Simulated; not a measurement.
## V_Zn in ZnO (P6_3mc), charge +1

How does the lattice of ZnO (P6_3mc) respond to V_Zn at charge +1, and which states lie at the filling edge? The model is a cell of 72 host atoms with 1 Zn taken out.

Calculated with an electronic-structure code; plane-wave PAW DFT, r2SCAN; relaxation and single points of a defect supercell at fixed charge in a uniform background.

**1. Starting point**

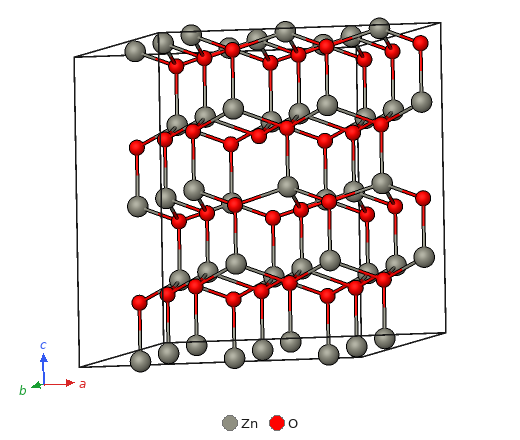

The starting structure, seen slightly off an axis (zinc grey, oxygen red). Some periodic images of atoms are drawn too.

The cell holds 71 atoms: 35 Zn and 36 O. Cell: a = 9.559 Å, b = 9.559 Å, c = 10.268 Å, α = 90.0°, β = 90.0°, γ = 120.0°. It derives from ZnO (space group P6_3mc). Nearest the centre at fractional (0.444, 0.556, 0.500): O11 at 1.94 Å, O42 at 1.94 Å, O35 at 1.94 Å, O39 at 1.95 Å, Zn13 at 3.16 Å, Zn44 at 3.16 Å, Zn37 at 3.16 Å, Zn9 at 3.16 Å. The cell carries charge +1.

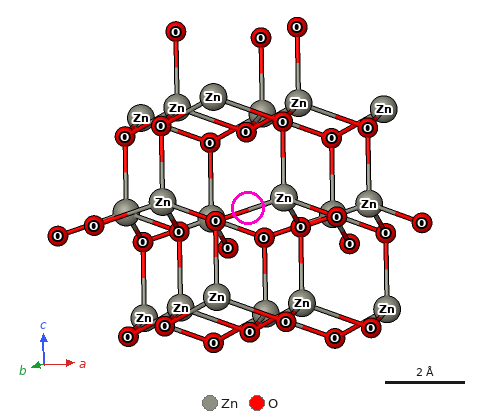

The atoms within 5 Å of the centre. A ring marks the centre wherever it is empty.

Coordinates:

```xyz
71
Lattice="9.5591 0.0000 0.0000 -4.7796 8.2784 0.0000 0.0000 0.0000 10.2681" Properties=species:S:1:pos:R:3 pbc="T T T"
Zn    1.5932    0.9198    2.5692
Zn    0.0000    1.8397    0.0021
O     1.5932    0.9198    4.5174
O     0.0000    1.8397    1.9504
Zn    1.5932    0.9198    7.7032
Zn    0.0000    1.8397    5.1362
O     1.5932    0.9198    9.6514
O     0.0000    1.8397    7.0844
Zn    0.0000    3.6793    2.5692
Zn   -1.5932    4.5991    0.0021
O     0.0000    3.6793    4.5174
O    -1.5932    4.5991    1.9504
Zn    0.0000    3.6793    7.7032
Zn   -1.5932    4.5991    5.1362
O     0.0000    3.6793    9.6514
O    -1.5932    4.5991    7.0844
Zn   -1.5932    6.4388    2.5692
Zn   -3.1864    7.3586    0.0021
O    -1.5932    6.4388    4.5174
O    -3.1864    7.3586    1.9504
Zn   -1.5932    6.4388    7.7032
Zn   -3.1864    7.3586    5.1362
O    -1.5932    6.4388    9.6514
O    -3.1864    7.3586    7.0844
Zn    4.7796    0.9198    2.5692
Zn    3.1864    1.8397    0.0021
O     4.7796    0.9198    4.5174
O     3.1864    1.8397    1.9504
Zn    4.7796    0.9198    7.7032
Zn    3.1864    1.8397    5.1362
O     4.7796    0.9198    9.6514
O     3.1864    1.8397    7.0844
Zn    3.1864    3.6793    2.5692
Zn    1.5932    4.5991    0.0021
O     3.1864    3.6793    4.5174
O     1.5932    4.5991    1.9504
Zn    3.1864    3.6793    7.7032
O     3.1864    3.6793    9.6514
O     1.5932    4.5991    7.0844
Zn    1.5932    6.4388    2.5692
Zn    0.0000    7.3586    0.0021
O     1.5932    6.4388    4.5174
O     0.0000    7.3586    1.9504
Zn    1.5932    6.4388    7.7032
Zn    0.0000    7.3586    5.1362
O     1.5932    6.4388    9.6514
O     0.0000    7.3586    7.0844
Zn    7.9659    0.9198    2.5692
Zn    6.3727    1.8397    0.0021
O     7.9659    0.9198    4.5174
O     6.3727    1.8397    1.9504
Zn    7.9659    0.9198    7.7032
Zn    6.3727    1.8397    5.1362
O     7.9659    0.9198    9.6514
O     6.3727    1.8397    7.0844
Zn    6.3727    3.6793    2.5692
Zn    4.7796    4.5991    0.0021
O     6.3727    3.6793    4.5174
O     4.7796    4.5991    1.9504
Zn    6.3727    3.6793    7.7032
Zn    4.7796    4.5991    5.1362
O     6.3727    3.6793    9.6514
O     4.7796    4.5991    7.0844
Zn    4.7796    6.4388    2.5692
Zn    3.1864    7.3586    0.0021
O     4.7796    6.4388    4.5174
O     3.1864    7.3586    1.9504
Zn    4.7796    6.4388    7.7032
Zn    3.1864    7.3586    5.1362
O     4.7796    6.4388    9.6514
O     3.1864    7.3586    7.0844
```

Screening for the image-charge correction: ε∞ = (5.30, 5.30, 5.34), ε0 = (10.07, 10.07, 10.93), from a response run on this crystal (DFPT, PBEsol) at that run's own cell.

The relaxed host is scaled by −1.5 % along all axes; the dielectric constants are those of the unstrained host.

The cell's shortest repeat is 9.6 Å.

The run is spin-polarised, with the moment locked to 1 μB.

**2. Relaxation, r2SCAN**

Each atom starts 0.05 Å or so off its site in a random direction: a symmetric start keeps its symmetry, and would miss off-centre moves and Jahn–Teller distortions. Forces are taken at one point at (¼, ¼, ¼). The cell holds 1 electron fewer than the neutral one, with a uniform background that keeps it neutral on the whole. The electron count is odd, so at least one spin is unpaired; this run locks the moment at 1 μB.

The input, qp1_M1.relax/input.yaml:

```yaml
crystal:
  lattice:
    - [3.18637206, 0.0, 0.0]
    - [-1.59318603, 2.75947915, 0.0]
    - [0.0, 0.0, 5.13402537]
  atoms:
    - { symbol: Zn, position: [0.66666667, 0.33333333, 0.50041752] }
    - { symbol: Zn, position: [0.33333333, 0.66666667, 0.00041752] }
    - { symbol: O, position: [0.66666667, 0.33333333, 0.87989248] }
    - { symbol: O, position: [0.33333333, 0.66666667, 0.37989248] }
  supercell: [3, 3, 2]
  defects: [{ vacancy: 37 }]
total_charge: 1
basis:
  ecutwfc: 500
  xc_grid: 2
hamiltonian:
  xc: r2scan
  pseudopotentials: { kind: paw, paw: { folder: soft_1 } }
kpoints:
  mp_grid: { grid: [1, 1, 1], shift: [0.25, 0.25, 0.25] }
magnetization:
  spin_polarized: true
  initial_magnetization: 1
  spin_locking: { lock_magnetization: hard }
scf:
  occupations: { method: fixed }
  max_iter: 100
output:
  forces: true
  charged_corrections: { epsilon: [5.3, 5.3, 5.34], static_epsilon: [10.07, 10.07, 10.93] }
relax:
  f_tol: 0.02
  max_steps: 80
  random_displacement: { amplitude: 0.05, seed: 8828 }
checkpoint:
  write: "../qp1_M1.relax.run"
  compress: false
  write_wavefunctions: true
  write_every: 100000
```

Started as:

```
> dft run input.yaml --threads 8 --pin off --max-ram 15073MiB --backend cpu --events-out ev --progress --plain --runs-dir out
```

Numbers of over 12 decimals in the logs are rounded to 6 here.

Output:

```text
[... repeated set-up lines and file paths are left out, and long positions are rounded to six places ...]
Warning: This run holds its total moment fixed (magnetization.spin_locking.lock_magnetization: hard) and mixes its density by anderson or broyden (scf.mixing.algorithm, typed or taken by auto). [...]
Engine: dft, aarch64-unknown-linux-gnu
Pseudopotentials: kind: paw
Pseudopotential: Zn, paw, valence charge 12, recommended cutoff 500 eV (meta_gga), soft_1/Zn.paw
Pseudopotential: O, paw, valence charge 6, recommended cutoff 500 eV (meta_gga), soft_1/O.paw
Functional definition: r2SCAN
  parameter k0 = 0.174
  parameter k1 = 0.065
  parameter a1 = 4.9479
  exchange = r2scan_x(k0 = k0, k1 = k1, a1 = a1)
  correlation = r2scan_c
Crystal: 71 atoms, lattice volume = 812.558 Å³
Basis set: ecut = 500 eV, 20719 PW (Γ), exchange–correlation on 144×144×150 points (8 copies of the dense FFT grid, shifted against one another)
Bands: 389, of which v1, the nominal top of the filled ones, is band 318 counted from 1 (317 counted from 0)
Symmetry: 1 space group operations
k-points: 1
Non-local potential: Zn, projectors of the file, l = 0: 2, l = 1: 2, l = 2: 3, l = 3: 1
Non-local potential: O, projectors of the file, l = 0: 2, l = 1: 2, l = 2: 1
PAW form: soft (Blöchl's): semilocal exchange-correlation on the pseudo side does not see the compensation charge
PAW frozen core: Zn, regenerated for the run's functional (the file was generated under x = pbe(κ = 0.804, μ = 0.219515), c = pbe(β = 0.066725))
PAW frozen core: O, regenerated for the run's functional (the file was generated under x = pbe(κ = 0.804, μ = 0.219515), c = pbe(β = 0.066725))
PAW one-centre angular grid: Zn, 590 points (default); XC on 160 Gauss nodes
PAW one-centre angular grid: O, 302 points (default); XC on 160 Gauss nodes
Initial density: superposition of atomic densities (chi_scale 0.1, normalization cell, long waves kept (reshape's long-wave potential 0.40 eV rms))
Starting moments: Σ|m| = 1 μB on 71 of 71 sites
Initial wavefunctions: pseudopotential atomic-orbital guess
Functional: x = r2scan, c = r2scan; τ floored in thin density (d = 2e-4 eV/Å³)
SCF iter   1: F=—  HF=-136912.614229 eV  |F-HF|=—  |Δ(HF+E_count)|=         —  Δρ=7.08e-2 (↑6.66e-2 ↓7.08e-2)  dr2=9.01e1  dr2_τ=5.25e-1  dr2_m=2.38e-1  M=1.000 μB ∫|m|=1.079 μB  β_m=1.20  ethr=3.10e-3  ⟨swp⟩=4.0  Hψ=2838  notcnv=0  defer=138
preconditioner: auto → Resta (q_TF=auto, 2.618 Å⁻¹)  ε∞=5.7  [insulator: Δε(μ)=0.157 eV  Ē_g=15.147 eV  n_scr=236 (ndim 8)  ℏωp=32.8 eV  f_vac=0.007  ε∞_Penn≈5.7]
spin=Collinear: Resta preconditioning applied to the charge; magnetization (m = ρ↑ − ρ↓) channel mixes plain (no charge-response kernel on spin).
SCF iter   2: F=—  HF=-136893.920127 eV  |F-HF|=—  |Δ(HF+E_count)|=    1.87e1  Δρ=3.84e-2 (↑3.60e-2 ↓3.84e-2)  dr2=3.13e1  dr2_τ=2.41e-1  dr2_m=2.20e-1  M=1.000 μB ∫|m|=1.562 μB  β_m=1.20  ethr=3.10e-3  ⟨swp⟩=2.0  Hψ=1425  notcnv=0  defer=137  κ⁻¹=1.0e0(r=1)
SCF iter   3: F=—  HF=-136891.516371 eV  |F-HF|=—  |Δ(HF+E_count)|=    2.40e0  Δρ=2.48e-2 (↑2.04e-2 ↓2.48e-2)  dr2=1.46e1  dr2_τ=2.54e-1  dr2_m=2.65e-1  M=1.000 μB ∫|m|=1.427 μB  β_m=1.20  ethr=3.10e-3  ⟨swp⟩=2.0  Hψ=1456  notcnv=0  defer=139  κ⁻¹=5.1e-1(r=2)
SCF iter   4: F=—  HF=-136890.602349 eV  |F-HF|=—  |Δ(HF+E_count)|=   9.14e-1  Δρ=1.26e-2 (↑1.10e-2 ↓1.26e-2)  dr2=4.61e0  dr2_τ=4.44e-2  dr2_m=4.43e-2  M=1.000 μB ∫|m|=1.545 μB  β_m=1.20  ethr=2.29e-3  ⟨swp⟩=2.5  Hψ=962  notcnv=0  defer=139  κ⁻¹=6.5e-2(r=3)
SCF iter   5: F=—  HF=-136890.350414 eV  |F-HF|=—  |Δ(HF+E_count)|=   2.52e-1  Δρ=8.97e-3 (↑8.20e-3 ↓8.97e-3)  dr2=2.20e0  dr2_τ=2.01e-2  dr2_m=4.94e-2  M=1.000 μB ∫|m|=1.664 μB  β_m=1.20  ethr=7.26e-4  ⟨swp⟩=2.0  Hψ=1421  notcnv=0  defer=139  κ⁻¹=1.2e-2(r=4)
SCF iter   6: F=—  HF=-136890.562334 eV  |F-HF|=—  |Δ(HF+E_count)|=   2.12e-1  Δρ=1.08e-2 (↑5.05e-3 ↓1.08e-2)  dr2=2.01e0  dr2_τ=2.58e-2  dr2_m=1.37e-1  M=1.000 μB ∫|m|=1.913 μB  β_m=1.20  ethr=3.46e-4  ⟨swp⟩=2.5  Hψ=1248  notcnv=0  defer=139  κ⁻¹=2.3e-3(r=5)
SCF iter   7: F=—  HF=-136890.541927 eV  |F-HF|=—  |Δ(HF+E_count)|=   2.04e-2  Δρ=6.44e-3 (↑4.41e-3 ↓6.44e-3)  dr2=8.13e-1  dr2_τ=8.51e-3  dr2_m=3.88e-2  M=1.000 μB ∫|m|=1.939 μB  β_m=1.20  ethr=3.17e-4  ⟨swp⟩=2.0  Hψ=939  notcnv=0  defer=139  κ⁻¹=1.8e-3(r=6)
SCF iter   8: F=—  HF=-136890.726184 eV  |F-HF|=—  |Δ(HF+E_count)|=   1.84e-1  Δρ=4.96e-3 (↑3.51e-3 ↓4.96e-3)  dr2=4.59e-1  dr2_τ=7.60e-3  dr2_m=3.57e-2  M=1.000 μB ∫|m|=2.329 μB  β_m=1.20  ethr=1.28e-4  ⟨swp⟩=2.5  Hψ=1241  notcnv=0  defer=139  κ⁻¹=1.0e-3(r=7)
SCF iter   9: F=—  HF=-136890.772793 eV  |F-HF|=—  |Δ(HF+E_count)|=   4.66e-2  Δρ=2.84e-3 (↑2.83e-3 ↓2.84e-3)  dr2=1.95e-1  dr2_τ=1.90e-3  dr2_m=3.98e-3  M=1.000 μB ∫|m|=2.358 μB  β_m=1.20  ethr=7.23e-5  ⟨swp⟩=2.0  Hψ=1422  notcnv=0  defer=139  κ⁻¹=4.7e-4(r=8)
SCF iter  10: F=—  HF=-136890.849370 eV  |F-HF|=—  |Δ(HF+E_count)|=   7.66e-2  Δρ=3.81e-3 (↑1.34e-3 ↓3.81e-3)  dr2=1.73e-1  dr2_τ=3.02e-3  dr2_m=2.53e-2  M=1.000 μB ∫|m|=2.468 μB  β_m=1.20  ethr=3.07e-5  ⟨swp⟩=2.5  Hψ=1235  notcnv=0  defer=139  κ⁻¹=4.9e-4(r=8)
SCF iter  11: F=—  HF=-136890.863413 eV  |F-HF|=—  |Δ(HF+E_count)|=   1.40e-2  Δρ=4.19e-3 (↑1.12e-3 ↓4.19e-3)  dr2=2.54e-1  dr2_τ=3.29e-3  dr2_m=2.45e-2  M=1.000 μB ∫|m|=2.531 μB  β_m=1.20  ethr=2.72e-5  ⟨swp⟩=2.0  Hψ=1229  notcnv=0  defer=139  κ⁻¹=4.8e-4(r=8)
SCF iter  12: F=—  HF=-136890.861393 eV  |F-HF|=—  |Δ(HF+E_count)|=   2.02e-3  Δρ=3.18e-3 (↑1.26e-3 ↓3.18e-3)  dr2=1.99e-1  dr2_τ=1.74e-3  dr2_m=1.02e-2  M=1.000 μB ∫|m|=2.584 μB  β_m=1.20  ethr=2.72e-5  ⟨swp⟩=2.0  Hψ=1226  notcnv=0  defer=139  κ⁻¹=3.9e-4(r=8)
SCF iter  13: F=—  HF=-136890.868029 eV  |F-HF|=—  |Δ(HF+E_count)|=   6.64e-3  Δρ=1.37e-3 (↑7.49e-4 ↓1.37e-3)  dr2=2.83e-2  dr2_τ=3.98e-4  dr2_m=3.13e-3  M=1.000 μB ∫|m|=2.590 μB  β_m=1.20  ethr=2.72e-5  ⟨swp⟩=2.0  Hψ=1223  notcnv=0  defer=139  κ⁻¹=2.9e-4(r=8)
SCF iter  14: F=—  HF=-136890.872255 eV  |F-HF|=—  |Δ(HF+E_count)|=   4.23e-3  Δρ=1.16e-3 (↑4.24e-4 ↓1.16e-3)  dr2=1.91e-2  dr2_τ=2.85e-4  dr2_m=2.44e-3  M=1.000 μB ∫|m|=2.612 μB  β_m=1.20  ethr=4.45e-6  ⟨swp⟩=2.0  Hψ=1225  notcnv=0  defer=139  κ⁻¹=7.1e-4(r=8)
SCF iter  15: F=—  HF=-136890.872871 eV  |F-HF|=—  |Δ(HF+E_count)|=   6.15e-4  Δρ=6.70e-4 (↑3.40e-4 ↓6.70e-4)  dr2=6.68e-3  dr2_τ=1.00e-4  dr2_m=6.88e-4  M=1.000 μB ∫|m|=2.622 μB  β_m=1.20  ethr=3.00e-6  ⟨swp⟩=2.0  Hψ=1225  notcnv=0  defer=139  κ⁻¹=8.5e-4(r=8)
[...]
SCF iter   8: F=—  HF=-136892.588083 eV  |F-HF|=—  |Δ(HF+E_count)|=   1.29e-6  Δρ=9.23e-6 (↑7.38e-6 ↓9.23e-6)  dr2=2.16e-6  dr2_τ=2.28e-8  dr2_m=6.89e-8  M=1.000 μB ∫|m|=2.328 μB  β_m=1.20  ethr=8.70e-10  ⟨swp⟩=2.0  Hψ=1220  notcnv=0  defer=128  κ⁻¹=9.0e-5(r=7)
SCF iter   9: F=—  HF=-136892.588084 eV  |F-HF|=—  |Δ(HF+E_count)|=   4.98e-7  Δρ=4.12e-6 (↑3.39e-6 ↓4.12e-6)  dr2=4.60e-7  dr2_τ=5.51e-9  dr2_m=1.95e-8  M=1.000 μB ∫|m|=2.328 μB  β_m=1.20  ethr=3.40e-10  ⟨swp⟩=2.0  Hψ=1221  notcnv=0  defer=128  κ⁻¹=4.9e-5(r=8)
SCF iter  10: F=—  HF=-136892.588084 eV  |F-HF|=—  |Δ(HF+E_count)|=   3.40e-8  Δρ=2.46e-6 (↑1.86e-6 ↓2.46e-6)  dr2=1.28e-7  dr2_τ=1.80e-9  dr2_m=7.08e-9  M=1.000 μB ∫|m|=2.327 μB  β_m=1.20  ethr=7.25e-11  ⟨swp⟩=2.0  Hψ=1221  notcnv=0  defer=128  κ⁻¹=6.7e-5(r=8)
SCF iter  11: F=—  HF=-136892.588084 eV  |F-HF|=—  |Δ(HF+E_count)|=   3.29e-8  Δρ=1.62e-6 (↑1.37e-6 ↓1.62e-6)  dr2=3.77e-8  dr2_τ=6.53e-10  dr2_m=2.05e-9  M=1.000 μB ∫|m|=2.327 μB  β_m=1.20  ethr=1.57e-11  ⟨swp⟩=3.0  Hψ=1992  notcnv=0  κ⁻¹=7.8e-5(r=8)
SCF iter  12: F=—  HF=-136892.588084 eV  |F-HF|=—  |Δ(HF+E_count)|=   2.32e-8  Δρ=1.56e-6 (↑8.64e-7 ↓1.56e-6)  dr2=2.83e-8  dr2_τ=3.91e-10  dr2_m=2.23e-9  M=1.000 μB ∫|m|=2.327 μB  β_m=1.20  ethr=5.94e-12  ⟨swp⟩=3.0  Hψ=1987  notcnv=0  κ⁻¹=2.2e-5(r=8)
SCF iter  13: F=-136892.588084 eV  HF=-136892.588084 eV  |F-HF|=3.11e-9  |Δ(HF+E_count)|=   1.25e-8  Δρ=7.10e-7 (↑6.01e-7 ↓7.10e-7)  dr2=8.64e-9  dr2_τ=1.49e-10  dr2_m=5.16e-10  M=1.000 μB ∫|m|=2.327 μB  ethr=4.46e-12  ⟨swp⟩=2.5  Hψ=1700  notcnv=0
SCF 6 converged in 13 iterations: F = -136892.588084 eV  dr2 = 8.64e-9
relax step   6: F+E_penalty+E_count = -136892.58808364 eV  Δ(F+E_penalty+E_count) = -7.317e-4 eV  max|allowed force component| = 1.293e-2 eV/Å  Δτ_max = 0.0086 Å  (13 SCF iters, accepted)
NSCF: frozen V_eff on 1 k-points
the band table was solved once a step of the walk had ended and its energy, with any forces and stress, was formed, with the checks that follow a solve (3055 applications of the Hamiltonian). They found nothing against the state; [...]
iter 1 solved again at ethr=1.38e-12 eV; its pass at ethr=3.10e-3 eV (dr2=8.75e-9 eV) is discarded
SCF iter   1: F=—  HF=-136892.588084 eV  |F-HF|=—  |Δ(HF+E_count)|=         —  Δρ=7.12e-7 (↑6.01e-7 ↓7.12e-7)  dr2=8.65e-9  dr2_τ=1.50e-10  dr2_m=5.15e-10  M=1.000 μB ∫|m|=2.327 μB  β_m=1.20  ethr=1.38e-12  ⟨swp⟩=2.0  Hψ=2799  notcnv=0
SCF iter   2: F=-136892.588084 eV  HF=-136892.588084 eV  |F-HF|=2.36e-9  |Δ(HF+E_count)|=   2.91e-9  Δρ=4.58e-7 (↑4.32e-7 ↓4.58e-7)  dr2=4.42e-9  dr2_τ=4.33e-11  dr2_m=3.20e-11  M=1.000 μB ∫|m|=2.327 μB  ethr=1.36e-12  ⟨swp⟩=2.0  Hψ=1390  notcnv=0
SCF 7 converged in 2 iterations: F = -136892.588084 eV  dr2 = 4.42e-9
NSCF: frozen V_eff on 1 k-points
the band table was solved once a step of the walk had ended and its energy, with any forces and stress, was formed, with the checks that follow a solve (2212 applications of the Hamiltonian). They found nothing against the state; [...]
SCF converged after 2 iterations
Stability not checked: this state was not tested for a lower state beside it, because the mixer in use, unlike msr1, does not test its closes by its own steps (another_mixer; see scf.mixing.algorithm and scf.lower_state_search)
Magnetization: 1.0000 μB (318.0000 up, 317.0000 down)
Absolute magnetization: 2.4281 μB (∫|ρ↑−ρ↓|, with the PAW one-centre terms)
Spin contamination: 0.6909 ħ² per cell (⟨S²⟩ above its minimum at these occupations)
Per-site moments (μB) at R_I (Å): [(-0.00432377, 0.800461), (-0.0047308, 0.801272), (-0.00816477, 0.798827), [... 68 left out ...]
Free energy (F): -136892.588084 eV
Harris-Foulkes:  -136892.588084 eV  (|F-HF|=2.36e-9)
Internal energy: -136892.588084 eV  (E = F + TS)
E sigma→0 (E₀):  -136892.588084 eV
Fermi energy:    6.974138 (↑ 6.926468, ↓ 6.974138) eV
--- Per-component energies (eV) ---
  E_band       = 930.330810
  E_kinetic    = 11214.838553
  E_local      = -78276.070932  (includes V_loc(G=0)·N_el)
  E_nonlocal   = 30956.180131
  E_hartree    = 29572.655355
  E_xc         = -4980.030581
  E_vxc        = -5442.228050  (∫ρ·V_xc dr)
  E_paw        = -73066.189592  (= ΣΔE_a)
  E_vpaw       = -16989.018837  (= ΣTr[D̂ρ^β])
  E_aug_tail   = 0.012025  (compensation charges beyond the density's cutoff)
  E_vtau       = 321.309263  (kinetic-family band-sum trace: ∫τ·v_τ [+ j·A + Jᵃ·Aᵃ] dr)
  E_ewald      = -52306.441572
  E_core_change = -7.541471  (= ΣΔE_core)
  E_smearing   = -0.000000  (= −TS)
  E_closure    = -0.000000  (closes the sum)
  E_deformation_potential = 14.495033  (in the stress; not in F)
  Σ components = -136892.588084   (vs F -136892.588084, Δ=0.00e0)
--- Forces (eV/Å), atoms counted from 1 ---
  atom   1  Zn    -0.00208726     0.00427938     0.00441946
  atom   2  Zn    -0.00181257     0.00415729     0.00084672
  [... 6 atoms left out ...]
  atom   9  Zn     0.00594848    -0.00645333     0.00834050
  [... 1 atom left out ...]
  atom  11  O     -0.00246070    -0.00675906    -0.00196684
  [... 1 atom left out ...]
  atom  13  Zn     0.00307808     0.00265283    -0.00340458
  [... 19 atoms left out ...]
  atom  33  Zn    -0.00454608     0.00175166     0.00888116
  [... 1 atom left out ...]
  atom  35  O      0.00078324     0.00397964    -0.00183722
  [... 1 atom left out ...]
  atom  37  Zn    -0.00230684     0.00489189    -0.00489102
  [... 1 atom left out ...]
  atom  39  O      0.00136815    -0.00189590     0.00359509
  atom  40  Zn    -0.00068635    -0.00737958    -0.00312395
  [... 1 atom left out ...]
  atom  42  O     -0.00803932     0.00290566     0.00807843
  [... 1 atom left out ...]
  atom  44  Zn     0.00198794    -0.00614680    -0.00098920
  [... 27 atoms left out ...]
  max |Σ_I F_I| component: 1.29e-3 eV/Å
--- Charged-cell corrections in eV (Makov–Payne, q = +1.000 e, ε = [10.070, 10.070, 10.930]) ---
  F (periodic)     = -136892.588084  (uncorrected; the corrections below are reported, never added to it)
  E_corr1          = +0.212499  (monopole, q²α_M/2ε̄L, of the cell on which ε is isotropic)
  F Makov-Payne    = -136892.375585  (F + E_corr1; no measured alignment; for a localised charge, not one spread in a band: unchecked)
  no potential alignment in this run, which stands beside a crystal: run the host's input off dft write-host-input, and read the two finished runs by dft place-levels (neither reads a slab, a wire or a sheet, whose cell leaves a vacuum)
--- Band table (eV) ---
  k-point 0 ↑: bands = ["-12.1185", "-12.0004", "-11.9784", "-11.9148", [... 381 left out ...] "18.1601", "18.2676", "18.3847", "18.4076"]
  k-point 0 ↓: bands = ["-12.1086", "-11.9905", "-11.9509", "-11.9057", [... 381 left out ...] "18.1688", "18.2888", "18.3859", "18.4094"]
--- Relaxed structure (6 steps of the walk, 6 accepted, 0 SCFs on fresh bases) ---
  F+E_penalty+E_count = -136892.58808364 eV   max|allowed force component| = 1.293e-2 eV/Å
  atoms:
    - { symbol: Zn, position: [0.222074, 0.111734, 0.249493] }
    - { symbol: Zn, position: [0.111180, 0.223575, -0.000450] }
    [... 6 atoms left out ...]
    - { symbol: Zn, position: [0.225686, 0.446368, 0.255100] }
    [... 1 atom left out ...]
    - { symbol: O, position: [0.209819, 0.437923, 0.438172] }
    [... 1 atom left out ...]
    - { symbol: Zn, position: [0.225501, 0.445820, 0.742001] }
    [... 19 atoms left out ...]
    - { symbol: Zn, position: [0.552190, 0.446295, 0.254592] }
    [... 1 atom left out ...]
    - { symbol: O, position: [0.561250, 0.437878, 0.438018] }
    [... 1 atom left out ...]
    - { symbol: Zn, position: [0.554476, 0.446233, 0.743375] }
    [... 1 atom left out ...]
    - { symbol: O, position: [0.445379, 0.556420, 0.694273] }
    - { symbol: Zn, position: [0.551345, 0.770542, 0.254946] }
    [... 1 atom left out ...]
    - { symbol: O, position: [0.559479, 0.786260, 0.438346] }
    [... 1 atom left out ...]
    - { symbol: Zn, position: [0.554496, 0.775253, 0.744799] }
    [... 27 atoms left out ...]
```

Wall time 4.5 min (8 threads of Arm Neoverse V2, shared host); peak memory 4.8 GiB.

[end of part 1 of 2]

[Logs are printed without paths, hosts, clocks, repeated set-up lines and the standing remarks that a program may print on its own settings, such as how far it seeks lower states.]

[Hosts, paths, dates, database ids (printed as entryN), source tags and the programs' standing remarks are cut or masked in the printed files.]

[A defect's name tells the site on which it was built; relaxed atoms can leave that site.]

[For some hosts the program warned that the k-mesh of the response run may be too coarse for force constants and the static dielectric constant; such warnings are not shown here.]
